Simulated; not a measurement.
# Capture of a hole: V_C(2) in CaC₂

A C vacancy (V_C(2)) in CaC₂ (C2/m), in a supercell of 48 atoms. It takes up a hole and goes from charge 0 to +1, without light: the energy goes into the lattice (LDA curves).

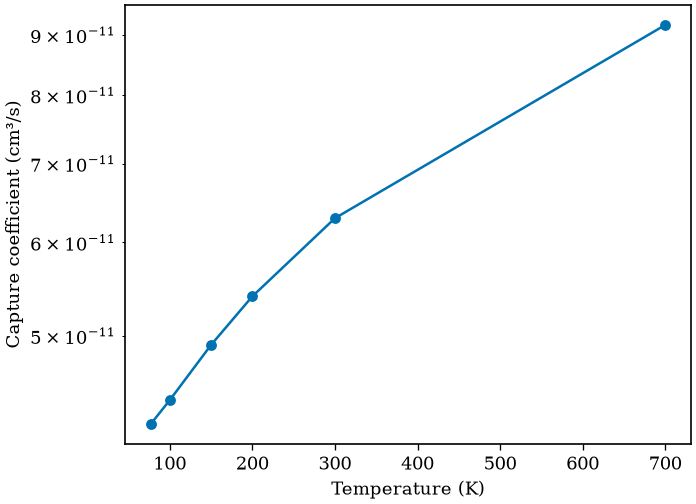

At 300 K the coefficient is 6.3 × 10⁻¹¹ cm³/s. With 1 × 10¹⁶ such defects per cm³ a free hole would last about 1.6 × 10⁻⁶ s if nothing else caught it; capture with light isn't counted. From 77 to 700 K it changes by a factor of 2.2, upwards, as is usual for capture by vibrations. The rate allows for one effective coordinate of the defect and for a long-range polar vibration of the host, which can carry much of it. In LDA each capture sets 0.58 eV free, which goes into vibrations; as the gap is too small there, the true figure may well be larger. Such rates depend exponentially on the curves, so errors of a power of ten or more are common, and a semilocal functional misplaces the level. Whether CaC₂ takes this structure at room conditions isn't tested here.

Unless a measurement is named, the values are calculated.

Measured cost of this study's runs, whether or not they are used above, all on 4 threads of Intel Xeon Platinum 8488C (Sapphire Rapids), shared host:

| run | level | formula | atoms | charge | k-mesh | cutoff | runs | wall time |
| --- | --- | --- | --- | --- | --- | --- | --- | --- |
| relaxation of atoms | LDA, spin-polarised | Ca16C31 | 47 | 0 to +1 | 1×1×1 | 420 eV | 2 | 21 to 68 s each |
| relaxation of atoms | LDA | Ca16C31 | 47 | 0 | 1×1×1 | 420 eV | 1 | 18 s |
| relaxation of atoms | LDA | CaC2 | 48 | 0 | 1×1×1 | 420 eV | 1 | 7 s |
| SCF and fields at the nuclei | LDA, spin-polarised | Ca16C31 | 47 | 0 to +1 | 1×1×1 | 420 eV | 2 | 11 to 13 s each |
| SCF | LDA | Ca16C31 | 47 | 0 | 1×1×1 | 420 eV | 2 | 3.8 to 4.5 s each |
| SCF | LDA | CaC2 | 48 | 0 | 1×1×1 | 420 eV | 1 | 3.5 s |
| SCF and bands | LDA | CaC2 | 6 | 0 | 9×9×4 | 420 eV | 2 | 4.8 to 4.9 s each |
| SCF, from a saved state | LDA, spin-polarised | Ca16C31 | 47 | 0 to +1 | 1×1×1 | 420 eV to 820 eV | 14 | 2.6 to 22 s each |
| SCF | LDA, spin-polarised | Ca16C31 | 47 | 0 | 1×1×1 | 820 eV | 1 | 25 s |
| SCF and states at listed k-points, from a saved state | LDA | CaC2 | 6 | 0 | 9×9×4 | 420 eV | 1 | 1.1 s |
| DFPT phonons | LDA | CaC2 | 6 | 0 | 7×7×4 | 420 eV | 1 | 60 s |
| capture-carriers (post-processing) | LDA | Ca16C31 | 47 | +1 | – | – | 1 | 0.55 s |

Each time is that of one step. Some steps read the files of earlier runs, which need not all be listed here.
